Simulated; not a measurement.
**C₃H₃N (singlet): the correlation ladder, STO-3G**

Aim: climb from Hartree-Fock through coupled cluster and multireference methods for C₃H₃N (singlet) at one geometry and basis, and see what each rung misses.

The runs use an electronic-structure code, Gaussian basis; STO-3G, core rule «outside noble gas», up to 4 orbitals frozen.

Plan: UHF; CCSD(T) on RHF; CCSD(T) on UHF; BCCD(T) on RHF; CISD; CCSDT(Q) on RHF; CCSDT(Q) on UHF; CISDTQ; CCSDTQ on RHF; CCSDTQ on UHF; CASSCF and MRCISD+Q, 8 electrons in 8 orbitals; CASSCF and NEVPT4(SD), 8 electrons in 8 orbitals; CASSCF and NEVPT2, 8 electrons in 8 orbitals.

17 further runs of the same task are left out: 17 set aside as unsound or not needed.

### 1 The geometry

The geometry is an MP2(full)/6-31G* stationary point (not a proven minimum).

7 atoms, charge 0, spin multiplicity 1.

Atoms are counted from 1 here; the program's logs count them from 0.

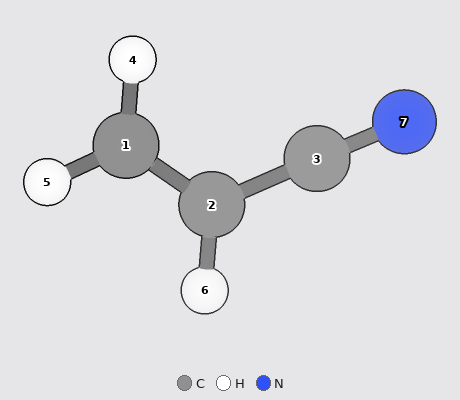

The geometry (carbon grey, hydrogen white, nitrogen blue); atoms are numbered from 1 in the order of the file.

Geometry (Å):

```
atom     x (Å)     y (Å)    z (Å)
  C1  -0.14796  -1.72807  0.00000
  C2   0.59859  -0.61441  0.00000
  C3   0.01363   0.69280  0.00000
  H4  -1.23157  -1.68762  0.00000
  H5   0.31961  -2.70585  0.00000
  H6   1.68350  -0.66156  0.00000
  N7  -0.45363   1.77836  0.00000
```

In the tables R marks a restricted determinant and U an unrestricted one; 'frontier' is the active space of 8 electrons in 8 orbitals; energies count from the table's Hartree-Fock row.

### 2 UHF

in.yaml reads:

```yaml
crystal:
  periodic: [false, false, false]
  atoms:
    - {symbol: C, position_ang: [-0.147960, -1.728074, 0.000000]}
    - {symbol: C, position_ang: [0.598591, -0.614410, 0.000000]}
    - {symbol: C, position_ang: [0.013634, 0.692804, 0.000000]}
    - {symbol: H, position_ang: [-1.231569, -1.687618, 0.000000]}
    - {symbol: H, position_ang: [0.319607, -2.705854, 0.000000]}
    - {symbol: H, position_ang: [1.683497, -0.661556, 0.000000]}
    - {symbol: N, position_ang: [-0.453625, 1.778362, 0.000000]}
basis:
  gaussian: {orbitals: STO-3G}
magnetization: {spin_polarized: true, initial_magnetization: 0}
hamiltonian: {xc: hf}
output: {orbitals: {seedname: orbitals}}
```

Started as:

```
$ dft run in.yaml --threads 1 --pin off --events-out ev --progress --plain --max-ram 4096MiB --backend cpu
```

The program printed:

```text
Functional definition: HF
  name "HF"
  cite "Fock, Z. Phys. 61, 126 (1930) doi:10.1007/BF01340294"
  parent pbe
  exchange = exact_x
  correlation = 0
316 factors; integrals over basis functions are off by at most 3.5e-5 eV
mean field evaluation 1: about -4557.5545 eV, gradient 2.4e1 eV
mean field evaluation 2: about -4557.6228 eV, gradient 2.4e1 eV
mean field evaluation 4: about -4561.2452 eV, gradient 1.8e0 eV
mean field evaluation 8: about -4561.2797 eV, gradient 2.8e-5 eV
mean field evaluation 16: about -4561.6676 eV, gradient 2.1e-2 eV
mean field evaluation 32: about -4561.5833 eV, gradient 1.0e-1 eV
mean field -4561.65398118 eV, -167.6376918082 hartree, gradient 2.7e-5 eV, S^2 0.750649; 3 other end points of the search recorded, 0 dependent functions left out
reference -4561.65398118 eV, -167.6376918082 hartree; 14, 14 occupied and 9, 9 virtual orbitals, 316 factors
Total energy: -4561.65398118 eV, -167.6376918082 hartree
```

Run time: 0.24 s. Hardware: 1 thread of AMD EPYC 7R13, shared host.

From the report: ⟨S²⟩ of the determinant 0.751 (pure singlet: 0.00). The determinant is far from a pure spin state, so its energy mixes those of several spin states (harmless only where they are near-degenerate, as at dissociation).

The unrestricted solution breaks the spin symmetry, so the restricted determinant is unstable here.

### 3 CCSD(T) on RHF

in.yaml, as its differences from that of step 2:

```diff
@@ -12,4 +12,3 @@
   gaussian: {orbitals: STO-3G}
-magnetization: {spin_polarized: true, initial_magnetization: 0}
-hamiltonian: {xc: hf}
-output: {orbitals: {seedname: orbitals}}
+magnetization: {spin_polarized: false}
+correlation: {method: ccsd_t, electrons: outside_noble_gas}
```

Same command.

The program printed (excerpt; [...] marks lines left out):

```text
Functional definition: HF
  name "HF"
  cite "Fock, Z. Phys. 61, 126 (1930) doi:10.1007/BF01340294"
  parent pbe
[...]
316 factors; integrals over basis functions are off by at most 3.5e-5 eV
[...]
mean field -4561.27716108 eV, -167.6238439250 hartree, gradient 3.0e-6 eV, S^2 0.000000; 0 other end points of the search recorded, 0 dependent functions left out; unrestricted orbitals would lower it
4 core orbitals not correlated: weight in the atoms' cores, before any rotation towards them, 1.000 or more for the frozen orbitals, at most 0.000 for the correlated occupied ones
reference -4561.27716108 eV, -167.6238439250 hartree; 10, 10 occupied and 9, 9 virtual orbitals, 316 factors
second order -7.48413854 eV of doubles, -0.00000000 eV of singles
cycle   1  -7.83431587 eV  change   -3.5e-1 eV  update   8.7e-2
[...]
cycle  11  -8.45461674 eV  change    2.6e-7 eV  update   6.0e-6
perturbative correction -0.09988038 eV, -0.0036705363 hartree
Total energy: -4569.83165820 eV, -167.9382158957 hartree
```

Wall time 0.27 s (1 thread of AMD EPYC 7R13, shared host).

From the report: correlation -8.5545 eV; T1 0.006; largest double amplitude 0.17.

### 4 CCSD(T) on UHF

in.yaml, as its differences from that of step 3:

```diff
@@ -12,3 +12,3 @@
   gaussian: {orbitals: STO-3G}
-magnetization: {spin_polarized: false}
+magnetization: {spin_polarized: true, initial_magnetization: 0}
 correlation: {method: ccsd_t, electrons: outside_noble_gas}
```

The command is unchanged.

The program printed (excerpt; [...] marks lines left out):

```text
Functional definition: HF
  name "HF"
  cite "Fock, Z. Phys. 61, 126 (1930) doi:10.1007/BF01340294"
  parent pbe
[...]
316 factors; integrals over basis functions are off by at most 3.5e-5 eV
[...]
mean field -4561.65398118 eV, -167.6376918082 hartree, gradient 2.1e-6 eV, S^2 0.750644; 4 other end points of the search recorded, 0 dependent functions left out
determinant -4561.65398118 eV, -167.6376918082 hartree, with singles and doubles -4569.63631241 eV, -167.9310370703 hartree
determinant -4561.27716108 eV, -167.6238439250 hartree, with singles and doubles -4569.73137345 eV, -167.9345304990 hartree
4 core orbitals not correlated: weight in the atoms' cores, before any rotation towards them, 1.000 or more for the frozen orbitals, at most 0.000 for the correlated occupied ones
reference -4561.65398118 eV, -167.6376918082 hartree; 10, 10 occupied and 9, 9 virtual orbitals, 316 factors
second order -5.55262135 eV of doubles, -0.00000000 eV of singles
cycle   1  -7.98864986 eV  change   -6.3e-3 eV  update   7.0e-3
[...]
cycle   9  -8.01543619 eV  change    7.7e-6 eV  update   9.2e-6
perturbative correction -0.13239515 eV, -0.0048654320 hartree
Total energy: -4569.80181252 eV, -167.9371190871 hartree
```

Run time: 0.76 s. Hardware: 1 thread of AMD EPYC 7R13, shared host.

From the report: ⟨S²⟩ of the determinant 0.751 (pure singlet: 0.00); correlation -8.1478 eV; T1 0.074; largest double amplitude 0.19. The determinant is far from a pure spin state, so its energy mixes those of several spin states (harmless only where they are near-degenerate, as at dissociation).

### 5 BCCD(T) on RHF

in.yaml, as its differences from that of step 4:

```diff
@@ -12,3 +12,3 @@
   gaussian: {orbitals: STO-3G}
-magnetization: {spin_polarized: true, initial_magnetization: 0}
-correlation: {method: ccsd_t, electrons: outside_noble_gas}
+magnetization: {spin_polarized: false}
+correlation: {method: bccd_t, electrons: outside_noble_gas}
```

Launched as before.

The program printed (excerpt; [...] marks lines left out):

```text
Functional definition: HF
  name "HF"
  cite "Fock, Z. Phys. 61, 126 (1930) doi:10.1007/BF01340294"
  parent pbe
[...]
316 factors; integrals over basis functions are off by at most 3.5e-5 eV
[...]
mean field -4561.27716108 eV, -167.6238439250 hartree, gradient 3.0e-6 eV, S^2 0.000000; 0 other end points of the search recorded, 0 dependent functions left out; unrestricted orbitals would lower it
4 core orbitals not correlated: weight in the atoms' cores, before any rotation towards them, 1.000 or more for the frozen orbitals, at most 0.000 for the correlated occupied ones
reference -4561.27716108 eV, -167.6238439250 hartree; 10, 10 occupied and 9, 9 virtual orbitals, 316 factors
second order -7.48413854 eV of doubles, -0.00000000 eV of singles
cycle   1  -7.83117108 eV  change   -3.5e-1 eV  update   8.7e-2
[...]
cycle  11  -8.45090989 eV  change    1.0e-5 eV  update   8.4e-6
perturbative correction -0.10279162 eV, -0.0037775222 hartree
Total energy: -4569.83086259 eV, -167.9381866575 hartree
```

Run time: 0.33 s. Hardware: 1 thread of AMD EPYC 7R13, shared host.

From the report: correlation -8.5537 eV; largest double amplitude 0.18.

### 6 CISD

in.yaml, as its differences from that of step 5:

```diff
@@ -12,3 +12,2 @@
   gaussian: {orbitals: STO-3G}
-magnetization: {spin_polarized: false}
-correlation: {method: bccd_t, electrons: outside_noble_gas}
+correlation: {active_space: {ras: {orbitals: [10, 0, 9], electrons: 20, max_holes: 2, max_particles: 2}, fixed_orbitals: true}}
```

The command is unchanged.

The program printed:

```text
Functional definition: HF
  name "HF"
  cite "Fock, Z. Phys. 61, 126 (1930) doi:10.1007/BF01340294"
  parent pbe
  exchange = exact_x
  correlation = 0
316 factors; integrals over basis functions are off by at most 3.5e-5 eV
mean field evaluation 1: about -4557.5545 eV, gradient 3.5e1 eV
mean field evaluation 2: about -4557.6228 eV, gradient 3.5e1 eV
mean field evaluation 4: about -4561.2452 eV, gradient 2.6e0 eV
mean field evaluation 8: about -4561.2797 eV, gradient 1.3e-2 eV
mean field -4561.27716108 eV, -167.6238439250 hartree, gradient 3.0e-6 eV, S^2 0.000000; 0 other end points of the search recorded, 0 dependent functions left out
reference -4561.27716108 eV, -167.6238439250 hartree; 14, 14 occupied and 9, 9 virtual orbitals, 316 factors
state -4568.65354876 eV, -167.8949211723 hartree
Total energy: -4568.65354876 eV, -167.8949211723 hartree
```

Wall time 0.42 s (1 thread of AMD EPYC 7R13, shared host).

From the report: 6,345 determinants.

### 7 CCSDT(Q) on RHF

in.yaml, as its differences from that of step 6:

```diff
@@ -12,2 +12,3 @@
   gaussian: {orbitals: STO-3G}
-correlation: {active_space: {ras: {orbitals: [10, 0, 9], electrons: 20, max_holes: 2, max_particles: 2}, fixed_orbitals: true}}
+magnetization: {spin_polarized: false}
+correlation: {method: ccsdt_q, electrons: outside_noble_gas}
```

Same command.

The program printed (excerpt; [...] marks lines left out):

```text
Functional definition: HF
  name "HF"
  cite "Fock, Z. Phys. 61, 126 (1930) doi:10.1007/BF01340294"
  parent pbe
[...]
423 factors; integrals over basis functions are off by at most 2.6e-8 eV
[...]
mean field -4561.27729479 eV, -167.6238488387 hartree, gradient 3.0e-6 eV, S^2 0.000000; 0 other end points of the search recorded, 0 dependent functions left out; unrestricted orbitals would lower it
4 core orbitals not correlated: weight in the atoms' cores, before any rotation towards them, 1.000 or more for the frozen orbitals, at most 0.000 for the correlated occupied ones
reference -4561.27729479 eV, -167.6238488387 hartree; 10, 10 occupied and 9, 9 virtual orbitals, 423 factors
second order -7.48415502 eV of doubles, -0.00000000 eV of singles
cycle   1  -7.83432909 eV  change   -3.5e-1 eV  update   9.3e-2
[...]
cycle  16  -8.56177263 eV  change   -4.0e-7 eV  update   2.1e-7
perturbative correction -0.06779239 eV, -0.0024913243 hartree
Total energy: -4569.90685981 eV, -167.9409795039 hartree
```

Run time: 1.9 s. Hardware: 1 thread of AMD EPYC 7R13, shared host.

From the report: correlation -8.6296 eV; T1 0.006; largest double amplitude 0.18.

### 8 CCSDT(Q) on UHF

in.yaml, as its differences from that of step 7:

```diff
@@ -12,3 +12,3 @@
   gaussian: {orbitals: STO-3G}
-magnetization: {spin_polarized: false}
+magnetization: {spin_polarized: true, initial_magnetization: 0}
 correlation: {method: ccsdt_q, electrons: outside_noble_gas}
```

Same command.

The program printed (excerpt; [...] marks lines left out):

```text
Functional definition: HF
  name "HF"
  cite "Fock, Z. Phys. 61, 126 (1930) doi:10.1007/BF01340294"
  parent pbe
[...]
423 factors; integrals over basis functions are off by at most 2.6e-8 eV
[...]
mean field -4561.65412275 eV, -167.6376970110 hartree, gradient 2.1e-6 eV, S^2 0.750652; 4 other end points of the search recorded, 0 dependent functions left out
determinant -4561.65412275 eV, -167.6376970110 hartree, with singles and doubles -4569.63646254 eV, -167.9310425874 hartree
determinant -4561.27729479 eV, -167.6238488387 hartree, with singles and doubles -4569.73152290 eV, -167.9345359911 hartree
4 core orbitals not correlated: weight in the atoms' cores, before any rotation towards them, 1.000 or more for the frozen orbitals, at most 0.000 for the correlated occupied ones
reference -4561.65412275 eV, -167.6376970110 hartree; 10, 10 occupied and 9, 9 virtual orbitals, 423 factors
second order -5.55261453 eV of doubles, -0.00000000 eV of singles
cycle   1  -6.26366020 eV  change   -7.1e-1 eV  update   1.3e-1
[...]
cycle  20  -8.17032003 eV  change   -6.2e-7 eV  update   4.2e-7
perturbative correction -0.06370520 eV, -0.0023411229 hartree
Total energy: -4569.88814798 eV, -167.9402918568 hartree
```

Run time: 8 s. Hardware: 1 thread of AMD EPYC 7R13, shared host.

From the report: ⟨S²⟩ of the determinant 0.751 (pure singlet: 0.00); correlation -8.2340 eV; T1 0.077; largest double amplitude 0.21. The determinant is far from a pure spin state, so its energy mixes those of several spin states (harmless only where they are near-degenerate, as at dissociation).

### 9 CISDTQ

in.yaml, as its differences from that of step 8:

```diff
@@ -12,3 +12,2 @@
   gaussian: {orbitals: STO-3G}
-magnetization: {spin_polarized: true, initial_magnetization: 0}
-correlation: {method: ccsdt_q, electrons: outside_noble_gas}
+correlation: {active_space: {ras: {orbitals: [10, 0, 9], electrons: 20, max_holes: 4, max_particles: 4}, fixed_orbitals: true}}
```

Started as:

```
$ dft run in.yaml --threads 2 --pin off --events-out ev --progress --plain --max-ram 24576MiB --backend cuda --devices 0, --max-vram 18GiB
```

The program printed:

```text
Functional definition: HF
  name "HF"
  cite "Fock, Z. Phys. 61, 126 (1930) doi:10.1007/BF01340294"
  parent pbe
  exchange = exact_x
  correlation = 0
316 factors; integrals over basis functions are off by at most 3.5e-5 eV
mean field evaluation 1: about -4557.5545 eV, gradient 3.5e1 eV
mean field evaluation 2: about -4557.6228 eV, gradient 3.5e1 eV
mean field evaluation 4: about -4561.2452 eV, gradient 2.6e0 eV
mean field evaluation 8: about -4561.2797 eV, gradient 1.3e-2 eV
mean field -4561.27716108 eV, -167.6238439250 hartree, gradient 3.0e-6 eV, S^2 0.000000; 0 other end points of the search recorded, 0 dependent functions left out
reference -4561.27716108 eV, -167.6238439250 hartree; 14, 14 occupied and 9, 9 virtual orbitals, 316 factors
state -4569.79493689 eV, -167.9368664126 hartree
Total energy: -4569.79493689 eV, -167.9368664126 hartree
```

It took 11 s on 1 × H100 (card shared with other runs) with 2 threads of AMD EPYC 7R13, shared host; peak host memory 0.84 GiB.

From the report: 2,416,809 determinants.

(Continued in part 2 of 2.)
